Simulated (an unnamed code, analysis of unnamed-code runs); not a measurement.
# vanadium_Li in LiCl (Fm-3m), charge +1

Aim: the structure, spin and electronic states of vanadium_Li in LiCl (Fm-3m) with charge +1. The model is a cell of 64 host atoms with 1 Li taken out and 1 V put in.

Method: plane-wave PAW DFT, PBE; relaxation and single points of a defect supercell at fixed charge in a uniform background, in the unnamed code.

### Step 1. The starting structure

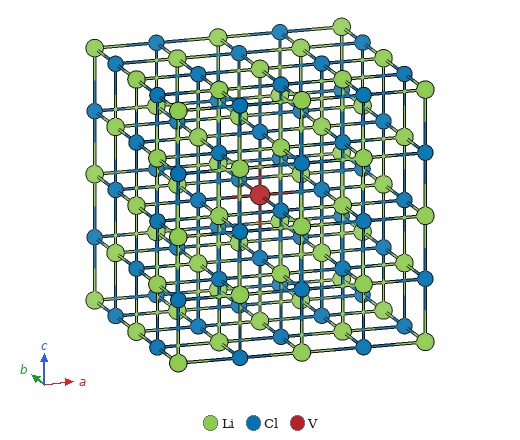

Start, viewed slightly off an axis; lithium green, chlorine blue, vanadium red. Some periodic images of atoms are drawn too.

The cell holds 64 atoms: 31 Li, 32 Cl and 1 V. Its edges and angles: a = 10.296 Å, b = 10.296 Å, c = 10.296 Å, α = 90.0°, β = 90.0°, γ = 90.0°. It derives from LiCl (space group Fm-3m). Nearest the centre at fractional (0.500, 0.500, 0.500): V57 at 0.00 Å, Cl61 at 2.57 Å, Cl31 at 2.57 Å, Cl46 at 2.57 Å, Cl53 at 2.57 Å, Cl62 at 2.57 Å, Cl63 at 2.57 Å, Li27 at 3.64 Å. The cell carries charge +1.

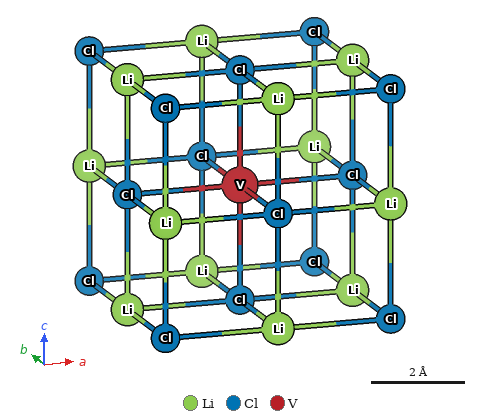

The atoms within 5 Å of the centre.

The host's dielectric constants go in as inputs: 2.95 for the electrons alone, 15.37 with the ions, from a response run on this crystal (DFPT, PBE) at that run's own cell.

The cell's shortest repeat is 10.3 Å.

Spin is on, and the cell's moment is fixed at 1 μB.

### Step 2. Geometry, PBE

Random displacements of about 0.05 Å break the site symmetry at the start, so that the relaxation can reach a distorted minimum if there is one. Forces are taken at the zone centre alone. The cell holds 1 electron fewer than the neutral one, with a uniform background that keeps it neutral on the whole. The electron count is odd, so at least one spin is unpaired; this run locks the moment at 1 μB.

qp1_M1.relax_smeared/input.yaml reads:

```yaml
crystal:
  lattice:
    - [10.29599411, 0.0, 0.0]
    - [0.0, 10.29599411, 0.0]
    - [0.0, 0.0, 10.29599411]
  atoms:
    - { symbol: Li, position: [0.0, 0.0, 0.0] }
    - { symbol: Li, position: [0.0, 0.25, 0.25] }
    - { symbol: Li, position: [0.25, 0.0, 0.25] }
    - { symbol: Li, position: [0.25, 0.25, 0.0] }
    - { symbol: Cl, position: [0.0, 0.0, 0.25] }
    - { symbol: Cl, position: [0.0, 0.25, 0.0] }
    - { symbol: Cl, position: [0.25, 0.0, 0.0] }
    - { symbol: Cl, position: [0.25, 0.25, 0.25] }
    - { symbol: Li, position: [0.0, 0.0, 0.5] }
    - { symbol: Li, position: [0.0, 0.25, 0.75] }
    - { symbol: Li, position: [0.25, 0.0, 0.75] }
    - { symbol: Li, position: [0.25, 0.25, 0.5] }
    - { symbol: Cl, position: [0.0, 0.0, 0.75] }
    - { symbol: Cl, position: [0.0, 0.25, 0.5] }
    - { symbol: Cl, position: [0.25, 0.0, 0.5] }
    - { symbol: Cl, position: [0.25, 0.25, 0.75] }
    - { symbol: Li, position: [0.0, 0.5, 0.0] }
    - { symbol: Li, position: [0.0, 0.75, 0.25] }
    - { symbol: Li, position: [0.25, 0.5, 0.25] }
    - { symbol: Li, position: [0.25, 0.75, 0.0] }
    - { symbol: Cl, position: [0.0, 0.5, 0.25] }
    - { symbol: Cl, position: [0.0, 0.75, 0.0] }
    - { symbol: Cl, position: [0.25, 0.5, 0.0] }
    - { symbol: Cl, position: [0.25, 0.75, 0.25] }
    - { symbol: Li, position: [0.0, 0.5, 0.5] }
    - { symbol: Li, position: [0.0, 0.75, 0.75] }
    - { symbol: Li, position: [0.25, 0.5, 0.75] }
    - { symbol: Li, position: [0.25, 0.75, 0.5] }
    - { symbol: Cl, position: [0.0, 0.5, 0.75] }
    - { symbol: Cl, position: [0.0, 0.75, 0.5] }
    - { symbol: Cl, position: [0.25, 0.5, 0.5] }
    - { symbol: Cl, position: [0.25, 0.75, 0.75] }
    - { symbol: Li, position: [0.5, 0.0, 0.0] }
    - { symbol: Li, position: [0.5, 0.25, 0.25] }
    - { symbol: Li, position: [0.75, 0.0, 0.25] }
    - { symbol: Li, position: [0.75, 0.25, 0.0] }
    - { symbol: Cl, position: [0.5, 0.0, 0.25] }
    - { symbol: Cl, position: [0.5, 0.25, 0.0] }
    - { symbol: Cl, position: [0.75, 0.0, 0.0] }
    - { symbol: Cl, position: [0.75, 0.25, 0.25] }
    - { symbol: Li, position: [0.5, 0.0, 0.5] }
    - { symbol: Li, position: [0.5, 0.25, 0.75] }
    - { symbol: Li, position: [0.75, 0.0, 0.75] }
    - { symbol: Li, position: [0.75, 0.25, 0.5] }
    - { symbol: Cl, position: [0.5, 0.0, 0.75] }
    - { symbol: Cl, position: [0.5, 0.25, 0.5] }
    - { symbol: Cl, position: [0.75, 0.0, 0.5] }
    - { symbol: Cl, position: [0.75, 0.25, 0.75] }
    - { symbol: Li, position: [0.5, 0.5, 0.0] }
    - { symbol: Li, position: [0.5, 0.75, 0.25] }
    - { symbol: Li, position: [0.75, 0.5, 0.25] }
    - { symbol: Li, position: [0.75, 0.75, 0.0] }
    - { symbol: Cl, position: [0.5, 0.5, 0.25] }
    - { symbol: Cl, position: [0.5, 0.75, 0.0] }
    - { symbol: Cl, position: [0.75, 0.5, 0.0] }
    - { symbol: Cl, position: [0.75, 0.75, 0.25] }
    - { symbol: V, position: [0.5, 0.5, 0.5], spin: 1.0 }
    - { symbol: Li, position: [0.5, 0.75, 0.75] }
    - { symbol: Li, position: [0.75, 0.5, 0.75] }
    - { symbol: Li, position: [0.75, 0.75, 0.5] }
    - { symbol: Cl, position: [0.5, 0.5, 0.75] }
    - { symbol: Cl, position: [0.5, 0.75, 0.5] }
    - { symbol: Cl, position: [0.75, 0.5, 0.5] }
    - { symbol: Cl, position: [0.75, 0.75, 0.75] }
  host:
    repeats: [2, 2, 2]
    atoms:
      - { symbol: Li, position: [0.0, 0.0, 0.0] }
      - { symbol: Li, position: [0.0, 0.5, 0.5] }
      # ... 6 more atoms of the perfect host
total_charge: 1
basis:
  ecutwfc: 420
  xc_grid: 2
hamiltonian:
  xc: pbe
kpoints:
  mp_grid: { grid: [1, 1, 1] }
magnetization:
  spin_polarized: true
  initial_magnetization: 1
  spin_locking: { lock_magnetization: hard }
scf:
  occupations: { method: fermi_dirac, width: 0.01 }
  max_iter: 80
output:
  forces: true
  charged_corrections:
    epsilon: 2.95
    static_epsilon: 15.37
    defect_position: [0.5, 0.5, 0.5]
relax:
  f_tol: 0.01
  max_steps: 80
  random_displacement: { amplitude: 0.05, seed: 9642 }
checkpoint:
  write: "../qp1_M1.relax_smeared.run"
  compress: false
  write_wavefunctions: true
  write_every: 100000
```

Launch:

```console
$ dft run input.yaml --threads 4 --pin off --max-ram 7536MiB --backend cpu --events-out ev --progress --plain --runs-dir out
```

Numbers of over 12 decimals in the logs are rounded to 6 here.

The log of the run:

```text
[... repeated set-up lines and file paths are left out, and long positions are rounded to six places ...]
Engine: dft, aarch64-unknown-linux-gnu
Pseudopotentials: kind: paw
Pseudopotential: Li, paw, valence charge 3, recommended cutoff 420 eV (normal), Li.paw
Pseudopotential: Cl, paw, valence charge 7, recommended cutoff 420 eV (normal), Cl.paw
Pseudopotential: V, paw, valence charge 13, recommended cutoff 420 eV (normal), V.paw
Functional definition: PBE
  parameter kappa = 0.804
  parameter beta = 0.066725
  exchange = pbe_x(kappa = kappa, mu = beta*pi^2/3)
  correlation = pbe_c(beta = beta)
Crystal: 64 atoms, lattice volume = 1091.453 Å³
Basis set: ecut = 420 eV, 21367 PW (Γ), exchange–correlation on 144×144×144 points (8 copies of the dense FFT grid, shifted against one another)
Bands: 229, of which v1, the nominal top of the filled ones, is band 165 counted from 1 (164 counted from 0)
Symmetry: 1 space group operations
k-points: 1
Non-local potential: Li, projectors of the file, l = 0: 3, l = 1: 2, l = 2: 1
Non-local potential: Cl, projectors of the file, l = 0: 2, l = 1: 2, l = 2: 2
Non-local potential: V, projectors of the file, l = 0: 3, l = 1: 2, l = 2: 3, l = 3: 1
PAW form: soft (Blöchl's): semilocal exchange-correlation on the pseudo side does not see the compensation charge
PAW one-centre angular grid: Li, 110 points (default); XC on 64 Gauss nodes
PAW one-centre angular grid: Cl, 110 points (default); XC on 64 Gauss nodes
PAW one-centre angular grid: V, 590 points (default); XC on 64 Gauss nodes
Initial density: superposition of atomic densities (chi_scale 0.1, normalization cell, long waves kept (reshape's long-wave potential 0.29 eV rms))
Starting moments: Σ|m| = 1 μB on 1 of 64 sites
Initial wavefunctions: pseudopotential atomic-orbital guess
Functional: x = pbe(κ = 0.804, μ = 0.219515), c = pbe(β = 0.066725)
SCF iter   1: F=—  HF=-43923.571467 eV  |F-HF|=—  |Δ(HF+E_count)|=         —  Δρ=3.40e-2 (↑3.40e-2 ↓2.91e-2)  dr2=5.59e1  dr2_m=8.24e-1  M=1.000 μB ∫|m|=1.829 μB  β_m=0.30  ethr=3.10e-3  ⟨swp⟩=7.0  Hψ=2077  notcnv=0  defer=94
preconditioner: auto → Resta (q_TF=auto, 2.234 Å⁻¹)  ε∞=3.2  [insulator: Δε(μ)=0.051 eV  Ē_g=12.263 eV  σ=0.010 eV  W_gap=0.85  n_scr=202 (ndim 8)  ℏωp=18.1 eV  f_vac=0.000  D(μ)=15.72/eV (n_scr^D=80)  ε∞_Penn≈3.2]
spin=Collinear: Resta preconditioning applied to the charge; magnetization (m = ρ↑ − ρ↓) channel mixes plain (no charge-response kernel on spin).
SCF iter   2: F=—  HF=-43919.794683 eV  |F-HF|=—  |Δ(HF+E_count)|=    3.78e0  Δρ=1.35e-2 (↑1.35e-2 ↓1.29e-2)  dr2=5.24e0  dr2_m=4.36e-1  M=1.000 μB ∫|m|=1.719 μB  β_m=0.35  ethr=3.10e-3  ⟨swp⟩=3.0  Hψ=895  notcnv=0  defer=111
SCF iter   3: F=—  HF=-43919.121578 eV  |F-HF|=—  |Δ(HF+E_count)|=   6.73e-1  Δρ=8.16e-3 (↑8.16e-3 ↓7.75e-3)  dr2=1.66e0  dr2_m=1.49e-1  M=1.000 μB ∫|m|=1.729 μB  β_m=0.61  ethr=1.59e-3  ⟨swp⟩=2.5  Hψ=542  notcnv=0  defer=118
SCF iter   4: F=—  HF=-43919.051345 eV  |F-HF|=—  |Δ(HF+E_count)|=   7.02e-2  Δρ=2.02e-3 (↑2.02e-3 ↓1.51e-3)  dr2=1.86e-1  dr2_m=1.55e-3  M=1.000 μB ∫|m|=1.757 μB  β_m=0.72  ethr=5.04e-4  ⟨swp⟩=3.0  Hψ=876  notcnv=0  defer=117
SCF iter   5: F=—  HF=-43919.070702 eV  |F-HF|=—  |Δ(HF+E_count)|=         —  Δρ=3.79e-4 (↑3.79e-4 ↓3.30e-4)  dr2=8.85e-3  dr2_m=1.54e-4  M=1.000 μB ∫|m|=1.753 μB  β_m=0.72  ethr=5.66e-5  ⟨swp⟩=3.0  Hψ=872  notcnv=0  defer=121
SCF iter   6: F=—  HF=-43919.072654 eV  |F-HF|=—  |Δ(HF+E_count)|=   1.95e-3  Δρ=1.70e-4 (↑1.70e-4 ↓1.57e-4)  dr2=5.59e-4  dr2_m=1.25e-4  M=1.000 μB ∫|m|=1.752 μB  β_m=0.86  ethr=2.69e-6  ⟨swp⟩=2.5  Hψ=797  notcnv=0  defer=121
SCF iter   7: F=—  HF=-43919.073695 eV  |F-HF|=—  |Δ(HF+E_count)|=   1.04e-3  Δρ=1.18e-4 (↑1.18e-4 ↓1.16e-4)  dr2=2.10e-4  dr2_m=1.06e-4  M=1.000 μB ∫|m|=1.751 μB  β_m=0.93  ethr=1.70e-7  ⟨swp⟩=2.0  Hψ=795  notcnv=0  defer=121
SCF iter   8: F=—  HF=-43919.073911 eV  |F-HF|=—  |Δ(HF+E_count)|=         —  Δρ=1.05e-4 (↑1.05e-4 ↓1.05e-4)  dr2=1.51e-5  dr2_m=1.07e-4  M=1.000 μB ∫|m|=1.752 μB  β_m=1.00  ethr=6.40e-8  ⟨swp⟩=3.0  Hψ=797  notcnv=0  defer=121  κ⁻¹=4.6e-7(r=5)
SCF iter   9: F=—  HF=-43922.826837 eV  |F-HF|=—  |Δ(HF+E_count)|=         —  Δρ=1.96e-2 (↑1.93e-2 ↓1.96e-2)  dr2=1.77e-1  dr2_m=3.72e0  M=1.000 μB ∫|m|=5.203 μB  β_m=1.00  ethr=1.52e-5  ⟨swp⟩=5.5  Hψ=1024  notcnv=0  defer=118  κ⁻¹=4.6e-7(r=5)
SCF iter  10: F=—  HF=-43919.697783 eV  |F-HF|=—  |Δ(HF+E_count)|=         —  Δρ=1.96e-2 (↑1.68e-2 ↓1.96e-2)  dr2=1.93e-1  dr2_m=3.27e0  M=1.000 μB ∫|m|=1.918 μB  β_m=0.93  ethr=1.52e-5  ⟨swp⟩=4.5  Hψ=1177  notcnv=0  defer=111
SCF iter  11: F=—  HF=-43919.086102 eV  |F-HF|=—  |Δ(HF+E_count)|=   6.12e-1  Δρ=3.03e-3 (↑3.03e-3 ↓1.79e-3)  dr2=6.05e-2  dr2_m=4.79e-2  M=1.000 μB ∫|m|=1.799 μB  β_m=0.97  ethr=1.52e-5  ⟨swp⟩=3.5  Hψ=1140  notcnv=0  defer=121
SCF iter  12: F=—  HF=-43919.076496 eV  |F-HF|=—  |Δ(HF+E_count)|=   9.61e-3  Δρ=5.09e-4 (↑5.09e-4 ↓3.02e-4)  dr2=8.00e-3  dr2_m=6.27e-4  M=1.000 μB ∫|m|=1.771 μB  β_m=0.90  ethr=1.52e-5  ⟨swp⟩=3.0  Hψ=872  notcnv=0  defer=121
SCF iter  13: F=—  HF=-43919.076064 eV  |F-HF|=—  |Δ(HF+E_count)|=   4.31e-4  Δρ=1.75e-4 (↑1.75e-4 ↓1.51e-4)  dr2=8.55e-4  dr2_m=1.71e-4  M=1.000 μB ∫|m|=1.767 μB  β_m=0.95  ethr=2.43e-6  ⟨swp⟩=2.0  Hψ=730  notcnv=0  defer=121
SCF iter  14: F=—  HF=-43919.076294 eV  |F-HF|=—  |Δ(HF+E_count)|=   2.29e-4  Δρ=1.21e-4 (↑1.21e-4 ↓1.21e-4)  dr2=4.87e-5  dr2_m=1.38e-4  M=1.000 μB ∫|m|=1.766 μB  β_m=0.97  ethr=2.60e-7  ⟨swp⟩=2.0  Hψ=794  notcnv=0  defer=121
SCF iter  15: F=—  HF=-43919.076538 eV  |F-HF|=—  |Δ(HF+E_count)|=   2.44e-4  Δρ=1.18e-4 (↑1.18e-4 ↓1.15e-4)  dr2=6.38e-6  dr2_m=1.34e-4  M=1.000 μB ∫|m|=1.768 μB  β_m=0.99  ethr=1.48e-8  ⟨swp⟩=3.0  Hψ=797  notcnv=0  defer=121
SCF iter  16: F=—  HF=-43919.076871 eV  |F-HF|=—  |Δ(HF+E_count)|=   3.33e-4  Δρ=1.18e-4 (↑1.18e-4 ↓1.16e-4)  dr2=3.01e-6  dr2_m=1.37e-4  M=1.000 μB ∫|m|=1.771 μB  β_m=0.99  ethr=1.94e-9  ⟨swp⟩=3.5  Hψ=1124  notcnv=0  defer=121
SCF iter  17: F=—  HF=-43919.077169 eV  |F-HF|=—  |Δ(HF+E_count)|=   2.98e-4  Δρ=1.19e-4 (↑1.19e-4 ↓1.17e-4)  dr2=1.37e-6  dr2_m=1.39e-4  M=1.000 μB ∫|m|=1.774 μB  β_m=1.00  ethr=9.16e-10  ⟨swp⟩=3.5  Hψ=1124  notcnv=0  defer=121
SCF iter  18: F=—  HF=-43919.076968 eV  |F-HF|=—  |Δ(HF+E_count)|=   2.01e-4  Δρ=1.18e-4 (↑1.18e-4 ↓1.16e-4)  dr2=1.46e-6  dr2_m=1.37e-4  M=1.000 μB ∫|m|=1.772 μB  β_m=0.97  ethr=4.16e-10  ⟨swp⟩=4.0  Hψ=1119  notcnv=0  defer=121
[...]
SCF iter   1: F=—  HF=-43919.638020 eV  |F-HF|=—  |Δ(HF+E_count)|=         —  Δρ=2.02e-4 (↑2.02e-4 ↓2.00e-4)  dr2=1.38e-3  dr2_m=8.04e-6  M=1.000 μB ∫|m|=1.896 μB  β_m=0.65  ethr=4.32e-6  ⟨swp⟩=5.0  Hψ=972  notcnv=0  defer=112
SCF iter   2: F=—  HF=-43919.639078 eV  |F-HF|=—  |Δ(HF+E_count)|=   1.06e-3  Δρ=7.84e-5 (↑7.84e-5 ↓7.80e-5)  dr2=1.76e-4  dr2_m=1.03e-6  M=1.000 μB ∫|m|=1.896 μB  β_m=0.63  ethr=4.19e-7  ⟨swp⟩=3.0  Hψ=884  notcnv=0  defer=112
SCF iter   3: F=—  HF=-43919.639134 eV  |F-HF|=—  |Δ(HF+E_count)|=   5.57e-5  Δρ=1.82e-5 (↑1.82e-5 ↓1.77e-5)  dr2=1.32e-5  dr2_m=1.04e-7  M=1.000 μB ∫|m|=1.896 μB  β_m=0.74  ethr=5.34e-8  ⟨swp⟩=2.0  Hψ=723  notcnv=0  defer=112
SCF iter   4: F=—  HF=-43919.639138 eV  |F-HF|=—  |Δ(HF+E_count)|=   3.78e-6  Δρ=5.13e-6 (↑5.13e-6 ↓4.76e-6)  dr2=1.01e-6  dr2_m=3.47e-8  M=1.000 μB ∫|m|=1.896 μB  β_m=0.76  ethr=4.01e-9  ⟨swp⟩=2.0  Hψ=787  notcnv=0  defer=112
SCF iter   5: F=—  HF=-43919.639138 eV  |F-HF|=—  |Δ(HF+E_count)|=   3.32e-7  Δρ=3.24e-6 (↑3.24e-6 ↓2.75e-6)  dr2=1.22e-7  dr2_m=3.71e-8  M=1.000 μB ∫|m|=1.896 μB  β_m=0.81  ethr=3.08e-10  ⟨swp⟩=3.0  Hψ=790  notcnv=0  defer=112
SCF iter   6: F=—  HF=-43919.639138 eV  |F-HF|=—  |Δ(HF+E_count)|=   1.36e-7  Δρ=1.83e-6 (↑1.83e-6 ↓1.81e-6)  dr2=1.29e-8  dr2_m=3.01e-8  M=1.000 μB ∫|m|=1.896 μB  β_m=0.90  ethr=3.72e-11  ⟨swp⟩=2.0  Hψ=787  notcnv=0  defer=112
iter 7 did not close the SCF: its close was put off for a magnetic moment that had not settled (scf_convergence_deferred on its scf_iter line)
SCF iter   7: F=-43919.639138 eV  HF=-43919.639138 eV  |F-HF|=1.02e-8  |Δ(HF+E_count)|=   4.30e-8  Δρ=9.85e-7 (↑8.92e-7 ↓9.85e-7)  dr2=1.62e-9  dr2_m=8.49e-9  M=1.000 μB ∫|m|=1.896 μB  β_m=0.95  ethr=3.91e-12  ⟨swp⟩=1.0  Hψ=1256  notcnv=0
iter 8 did not close the SCF: its close was put off for a magnetic moment that had not settled (scf_convergence_deferred on its scf_iter line)
SCF iter   8: F=-43919.639138 eV  HF=-43919.639138 eV  |F-HF|=3.17e-9  |Δ(HF+E_count)|=   7.20e-8  Δρ=9.82e-7 (↑9.22e-7 ↓9.82e-7)  dr2=7.93e-9  dr2_m=7.81e-9  M=1.000 μB ∫|m|=1.896 μB  β_m=0.98  ethr=1.00e-12  ⟨swp⟩=1.0  Hψ=1582  notcnv=0
iter 9 did not close the SCF: its close was put off for a magnetic moment that had not settled (scf_convergence_deferred on its scf_iter line)
SCF iter   9: F=-43919.639138 eV  HF=-43919.639138 eV  |F-HF|=7.60e-9  |Δ(HF+E_count)|=   1.51e-7  Δρ=8.52e-7 (↑7.83e-7 ↓8.52e-7)  dr2=1.47e-9  dr2_m=6.32e-9  M=1.000 μB ∫|m|=1.896 μB  β_m=0.99  ethr=1.00e-12  ⟨swp⟩=1.0  Hψ=1583  notcnv=0
SCF iter  10: F=-43919.639139 eV  HF=-43919.639139 eV  |F-HF|=1.63e-8  |Δ(HF+E_count)|=   6.44e-7  Δρ=6.46e-7 (↑6.46e-7 ↓5.36e-7)  dr2=1.90e-8  dr2_m=4.19e-10  M=1.000 μB ∫|m|=1.896 μB  ethr=1.00e-12  ⟨swp⟩=1.0  Hψ=1849  notcnv=0
SCF 4 converged in 10 iterations: F = -43919.639139 eV  dr2 = 1.90e-8
relax step   4: F+E_penalty+E_count = -43919.63913904 eV  Δ(F+E_penalty+E_count) = -1.062e-3 eV  max|allowed force component| = 5.026e-3 eV/Å  Δτ_max = 0.0078 Å  (10 SCF iters, accepted)
NSCF: frozen V_eff on 1 k-points
the band table was solved once a step of the walk had ended and its energy, with any forces and stress, was formed, with the checks that follow a solve (2394 applications of the Hamiltonian). They found nothing against the state; [...]
SCF converged after 10 iterations
Stability checked in part: among states of this total moment the steps that led to this state did not find it unstable. No probe was made; neither looks for a lower state of another moment (fixed_total_moment; see scf.lower_state_search)
Magnetization: 1.0000 μB (165.0000 up, 164.0000 down)
Absolute magnetization: 2.1331 μB (∫|ρ↑−ρ↓|, with the PAW one-centre terms)
Spin contamination: 1.0035 ħ² per cell (⟨S²⟩ above its minimum at these occupations)
Per-site moments (μB) at R_I (Å): [(-1.5459420275650286e-6, 1.064688), (-9.352809253783323e-6, 1.054839), (6.770164790251059e-6, 1.055051), [... 61 left out ...]
Free energy (F): -43919.639139 eV
Harris-Foulkes:  -43919.639139 eV  (|F-HF|=1.63e-8)
Internal energy: -43919.639139 eV  (E = F + TS)
E sigma→0 (E₀):  -43919.639139 eV
Fermi energy:    5.713596 (↑ 5.520088, ↓ 5.916672) eV
--- Per-component energies (eV) ---
  E_band       = -3492.709344
  E_kinetic    = 6180.108861
  E_local      = -12481.369688  (includes V_loc(G=0)·N_el)
  E_nonlocal   = -159.281719
  E_hartree    = 3993.484466
  E_xc         = -3905.061019
  E_vxc        = -4517.273558  (∫ρ·V_xc dr)
  E_paw        = -22868.774046  (= ΣΔE_a)
  E_vpaw       = -501.858326  (= ΣTr[D̂ρ^β])
  E_aug_tail   = 0.003449  (compensation charges beyond the density's cutoff)
  E_ewald      = -14678.749443
  E_smearing   = -0.000000  (= −TS)
  E_closure    = -0.000000  (closes the sum)
  E_deformation_potential = 11.445846  (in the stress; not in F)
  Σ components = -43919.639139   (vs F -43919.639139, Δ=0.00e0)
--- Forces (eV/Å), atoms counted from 1 ---
  atom   1  Li    -0.00072779    -0.00330398     0.00304520
  atom   2  Li     0.00129702     0.00028390     0.00002222
  [... 9 atoms left out ...]
  atom  12  Li     0.00020265    -0.00146168     0.00030227
  [... 18 atoms left out ...]
  atom  31  Cl    -0.00188663    -0.00034317     0.00107758
  [... 2 atoms left out ...]
  atom  34  Li     0.00117701     0.00012144     0.00146881
  [... 7 atoms left out ...]
  atom  42  Li     0.00107064    -0.00161298     0.00253716
  [... 3 atoms left out ...]
  atom  46  Cl    -0.00096759     0.00159164    -0.00082754
  [... 6 atoms left out ...]
  atom  53  Cl    -0.00448925    -0.00209245     0.00191791
  [... 3 atoms left out ...]
  atom  57  V     -0.00175289     0.00471383     0.00201666
  [... 3 atoms left out ...]
  atom  61  Cl     0.00079832    -0.00060420    -0.00200122
  atom  62  Cl    -0.00019144    -0.00314405     0.00047381
  atom  63  Cl     0.00502523    -0.00257144    -0.00372448
  [... 1 atom left out ...]
  max |Σ_I F_I| component: 1.72e-4 eV/Å
--- Charged-cell corrections in eV (Makov–Payne, q = +1.000 e, ε = 15.370) ---
  F (periodic)     = -43919.639139  (uncorrected; the corrections below are reported, never added to it)
  E_corr1          = +0.129088  (monopole, q²α_M/2εL)
  F Makov-Payne    = -43919.510051  (F + E_corr1; no measured alignment; for a localised charge, not one spread in a band: unchecked)
  no potential alignment in this run, which stands beside a crystal: run the host's input off dft write-host-input, and read the two finished runs by dft place-levels (neither reads a slab, a wire or a sheet, whose cell leaves a vacuum)
--- Band table (eV) ---
  k-point 0 ↑: bands = ["-59.3101", "-41.8732", "-41.8717", "-41.8708", [... 221 left out ...] "11.8059", "11.8512", "11.8516", "11.8574"]
  k-point 0 ↓: bands = ["-58.4617", "-41.8732", "-41.8718", "-41.8713", [... 221 left out ...] "11.8130", "11.8499", "11.8567", "11.8570"]
--- Relaxed structure (4 steps of the walk, 4 accepted, 0 SCFs on fresh bases) ---
  F+E_penalty+E_count = -43919.63913904 eV   max|allowed force component| = 5.026e-3 eV/Å
  atoms:
    - { symbol: Li, position: [-6.364739902665172e-5, 0.000883, 0.000107] }
    - { symbol: Li, position: [-0.000422, 0.248887, 0.248908] }
    [... 9 atoms left out ...]
    - { symbol: Li, position: [0.243960, 0.244811, 0.500400] }
    [... 18 atoms left out ...]
    - { symbol: Cl, position: [0.258622, 0.500516, 0.500281] }
    [... 2 atoms left out ...]
    - { symbol: Li, position: [0.499694, 0.244619, 0.244587] }
    [... 7 atoms left out ...]
    - { symbol: Li, position: [0.499690, 0.244912, 0.755970] }
    [... 3 atoms left out ...]
    - { symbol: Cl, position: [0.499879, 0.259503, 0.500464] }
    [... 6 atoms left out ...]
    - { symbol: Cl, position: [0.500127, 0.500618, 0.259457] }
    [... 3 atoms left out ...]
    - { symbol: V, position: [0.499835, 0.500429, 0.500425] }
    [... 3 atoms left out ...]
    - { symbol: Cl, position: [0.499670, 0.500496, 0.741411] }
    - { symbol: Cl, position: [0.499809, 0.741495, 0.500446] }
    - { symbol: Cl, position: [0.740981, 0.500617, 0.500711] }
    [... 1 atom left out ...]
```

It took 2.3 min on 4 threads of Arm Neoverse V2, shared host; peak memory 1.9 GiB; 8.8 min of CPU time.

(Continued in part 2 of 2.)

[Logs are printed without paths, hosts, clocks, repeated set-up lines and the standing remarks that a program may print on its own settings, such as how far it seeks lower states.]

[Hosts, paths, dates, database ids (printed as entryN), source tags and the programs' standing remarks are cut or masked in the printed files.]

[A defect's name tells the site on which it was built; relaxed atoms can leave that site.]

[For some hosts the program warned that the k-mesh of the response run may be too coarse for force constants and the static dielectric constant; such warnings are not shown here.]
